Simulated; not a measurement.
# BN: single-point calculation

- system: BN (slab, 4 atoms in the cell)
- method: DFT, PBE, dispersion d3bj, plane waves, PAW, no spin polarisation

The structure derives from a Materials Project entry. Figures and captions count atoms from 1; the log counts them from 0 in places.

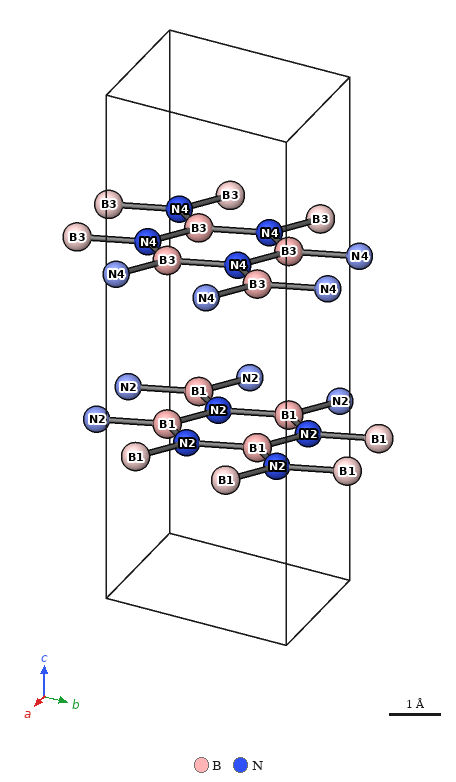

**Figure 1.** The structure as given in the input (ball-and-stick view of the 2 × 2 repeat of the cell, with the vacuum cut short, seen slightly off an axis; neighbours outside the cell are drawn fainter; atoms are numbered from 1 in the order of the input). Near neighbours in the crystal (not all of them lie inside the picture): B has 3 N at 1.45 Å; N has 3 B at 1.45 Å.

### Results in brief

```csv
quantity,value
outcome,converged
electrons treated,16
free energy,−1085.2532 eV
Fermi energy,−3.722 eV
gap on the k-point mesh,4.44 eV
largest force (length of the vector),0.003 eV/Å
hardware,"1 thread of an x86-64 CPU, shared host"
wall time,14 s
peak memory,0.52 GiB
```

Settings chosen away from the usual ones: basis.ecutrho_ratio set to 4; scf.eigensolver.kind set to davidson; basis.precision set to f64; basis.xc_grid set to 2.

### Input
```yaml
crystal:
  lattice:
    - [2.5087542034, 0.0014369843, 0.0]
    - [1.2531178291, 2.173371902, 0.0]
    - [0.0, 0.0, 32.6]
  atoms:
    - { symbol: B, position: [0.4999824924, 0.4999824924, 0.4482855422] }
    - { symbol: "N", position: [0.8333147823, 0.8333147823, 0.448252218] }
    - { symbol: B, position: [0.5000175076, 0.5000175076, 0.5517144578] }
    - { symbol: "N", position: [0.1666852177, 0.1666852177, 0.551747782] }
  periodic: [true, true, false]
basis:
  ecutwfc: 420
  ecutrho_ratio: 4
  precision: f64
  xc_grid: 2
kpoints:
  mp_grid: { grid: [10, 10, 1] }
hamiltonian:
  xc: pbe
  dispersion: d3bj
scf:
  occupations: { method: gaussian, width: 0.02 }
  eigensolver: { kind: davidson }
output:
  forces: true
  eigenvalues: true
  stress: true
```

Command:
```bash
dft run input.yaml --threads 1 --pin off --max-ram 3072MiB --backend cpu --events-out ev --progress --plain --runs-dir out
```

### Output
```
Engine: dft, x86_64-unknown-linux-gnu
Pseudopotentials: kind: paw
Pseudopotential: B, paw, valence charge 3, recommended cutoff 420 eV (normal), B.paw
Pseudopotential: N, paw, valence charge 5, recommended cutoff 420 eV (normal), N.paw
Functional definition: PBE
  parameter kappa = 0.804
  parameter beta = 0.06672455060314922
  exchange = pbe_x(kappa = kappa, mu = beta*pi^2/3)
  correlation = pbe_c(beta = beta)
Crystal: 4 atoms, lattice volume = 177.691 Å³
Basis set: ecut = 420 eV, 3475 PW (Γ), exchange–correlation on 36×36×450 points (8 copies of the dense FFT grid, shifted against one another)
Bands: 12, of which v1, the nominal top of the filled ones, is band 8 counted from 1 (7 counted from 0)
Symmetry: 4 space group operations
Space group: C2/m (ITA 12), of the structure as read, at distance tolerance 5.6e-5 Å
k-points: 31 of 100
Non-local potential: B, projectors of the file, l = 0: 2, l = 1: 2, l = 2: 1
Non-local potential: N, projectors of the file, l = 0: 2, l = 1: 2, l = 2: 1
PAW form: soft (Blöchl's): semilocal exchange-correlation on the pseudo side does not see the compensation charge
PAW one-centre angular grid: B, 110 points (default); XC on 64 Gauss nodes
PAW one-centre angular grid: N, 110 points (default); XC on 64 Gauss nodes
Initial density: superposition of atomic densities (neutral atoms: chi_scale 0, normalization atom), corrected by the library's trained network
Initial wavefunctions: pseudopotential atomic-orbital guess
Functional: x = pbe(κ = 0.804, μ = 0.2195149727645171), c = pbe(β = 0.06672455060314922)
SCF iter   1: F=—  HF=-1085.250771 eV  |F-HF|=—  |Δ(HF+E_count)|=         —  Δρ=1.35e-3  dr2=1.87e-3  ethr=1.77e-3  ⟨swp⟩=14.9  Hψ=2433  notcnv=8
preconditioner: auto → Resta (q_TF=auto, 1.827 Å⁻¹)  ε∞=1.6  [insulator: Δε(μ)=4.414 eV  Ē_g=14.671 eV  σ=0.020 eV  W_gap=1.00  n_scr=18 (ndim 8)  ℏωp=11.1 eV  f_vac=0.773  D(μ)=0.00/eV (n_scr^D=0)  ε∞_Penn≈1.6  vacuum switching on, ρ_ref=1.6e-2 e/Å³]
SCF iter   2: F=—  HF=-1085.252712 eV  |F-HF|=—  |Δ(HF+E_count)|=   1.94e-3  Δρ=6.42e-4  dr2=2.59e-4  ethr=1.17e-5  ⟨swp⟩=5.4  Hψ=1374  notcnv=0  defer=65
SCF iter   3: F=—  HF=-1085.253092 eV  |F-HF|=—  |Δ(HF+E_count)|=   3.80e-4  Δρ=2.30e-4  dr2=3.37e-5  ethr=1.62e-6  ⟨swp⟩=4.1  Hψ=931  notcnv=0  defer=58
iter 4 solved again at ethr=3.88e-9 eV; its pass at ethr=2.11e-7 eV (dr2=6.21e-7 eV) is discarded
SCF iter   4: F=—  HF=-1085.253167 eV  |F-HF|=—  |Δ(HF+E_count)|=   7.53e-5  Δρ=2.64e-5  dr2=6.92e-7  ethr=3.88e-9  ⟨swp⟩=4.2  Hψ=1970  notcnv=0  defer=21
iter 5 did not close the SCF: its close was put off for the readings that it lacked (scf_convergence_deferred on its scf_iter line)
SCF iter   5: F=-1085.253168 eV  HF=-1085.253167 eV  |F-HF|=1.97e-7  |Δ(HF+E_count)|=   3.10e-8  Δρ=4.54e-6  dr2=3.06e-8  ethr=3.88e-9  ⟨swp⟩=4.3  Hψ=1052  notcnv=0  defer=22
SCF iter   6: F=-1085.253168 eV  HF=-1085.253168 eV  |F-HF|=2.71e-10  |Δ(HF+E_count)|=   2.08e-7  Δρ=1.74e-6  dr2=6.34e-9  ethr=1.91e-10  ⟨swp⟩=3.8  Hψ=954  notcnv=0  defer=22
SCF 1 converged in 6 iterations: F = -1085.253168 eV  dr2 = 6.34e-9
  Residual-converged pass: ⟨swp⟩=3.5  Hψ=878  notcnv=0  max |occ|·‖R‖ = 6.6e-6 eV (tolerance 6.7e-6 eV)  dr2=6.76e-9  dr2_onsite=1.20e-10  max |Δocc| = 0.0e0
  greatest PAW one-centre occupation: 0.797 electrons in one spin orbital (limit 2), on the N atom at site 3 (counted from 0), in its partial waves of l = 0
```

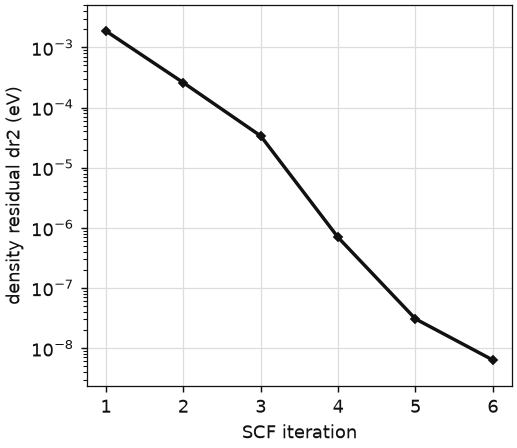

**Figure 2.** Convergence of the self-consistent field: density residual dr2 against the SCF iteration. The residual falls at every step.

```
SCF converged after 6 iterations
Free energy (F): -1085.253168 eV
Harris-Foulkes:  -1085.253168 eV  (|F-HF|=2.71e-10)
Internal energy: -1085.253168 eV  (E = F + TS)
E sigma→0 (E₀):  -1085.253168 eV
Fermi energy:    -3.722028 eV
--- Per-component energies (eV) ---
  E_band       = -207.334073
  E_kinetic    = 366.048961
  E_local      = -26812.192505  (includes V_loc(G=0)·N_el)
  E_nonlocal   = 115.511343
  E_hartree    = 13198.677572
  E_xc         = -184.167270
  E_vxc        = -228.451748  (∫ρ·V_xc dr)
  E_paw        = -413.561737  (= ΣΔE_a)
  E_vpaw       = -45.601289  (= ΣTr[D̂ρ^β])
  E_aug_tail   = 0.000197  (compensation charges beyond the density's cutoff)
  E_ewald      = 12644.849762
  E_disp       = -0.419489  (pairwise vdW)
  E_smearing   = -0.000000  (= −TS)
  E_closure    = -0.000000  (closes the sum)
  Σ components = -1085.253168   (vs F -1085.253168, Δ=0.00e0)
--- Forces (eV/Å), atoms counted from 1 ---
  atom   1  B     -0.00024227    -0.00014006    -0.00345657
  atom   2  N      0.00024573     0.00014206     0.00253283
  atom   3  B      0.00024227     0.00014006     0.00345657
  atom   4  N     -0.00024573    -0.00014206    -0.00253283
  max |Σ_I F_I| component: 0.00e0 eV/Å
--- 2D stress c σ (N/m, compression-positive) ---
       -0.379649       0.001933       0.000000
        0.001933      -0.381875       0.000000
        0.000000       0.000000       0.000000
  P = ½ c Tr σ = -0.3808 N/m
--- Band table (eV; the first three rows and the last of 31) ---
  k-point 0: bands = ["-23.5354", "-23.4059", "-11.5319", "-10.5658", "-7.1802", "-7.1801", "-7.1783", "-7.1782", "-1.0476 (-1.0477°)", "-0.5589 (-0.5598°)", "0.3007", "0.4405"]
  k-point 1: bands = ["-23.3427", "-23.2163", "-11.2691", "-10.3173", "-7.9758", "-7.9554", "-7.5464", "-7.5340", "-0.7152 (-0.7153°)", "-0.2504 (-0.2513°)", "0.6211", "0.7564"]
  k-point 2: bands = ["-22.7805", "-22.6636", "-10.5030", "-9.8607", "-9.8265", "-9.5647", "-8.3643", "-8.3440", "0.2168 (0.2167°)", "0.6385 (0.6379°)", "1.5587", "1.6923"]
  k-point 30: bands = ["-20.4205", "-20.3840", "-14.7501", "-14.6590", "-9.9785", "-9.9506", "-6.7789", "-6.7398", "-1.3379", "-0.7272", "3.7410", "4.0949"]
  ° read free of the cell's end (the report's vacuum.weakly_bound_levels)
```
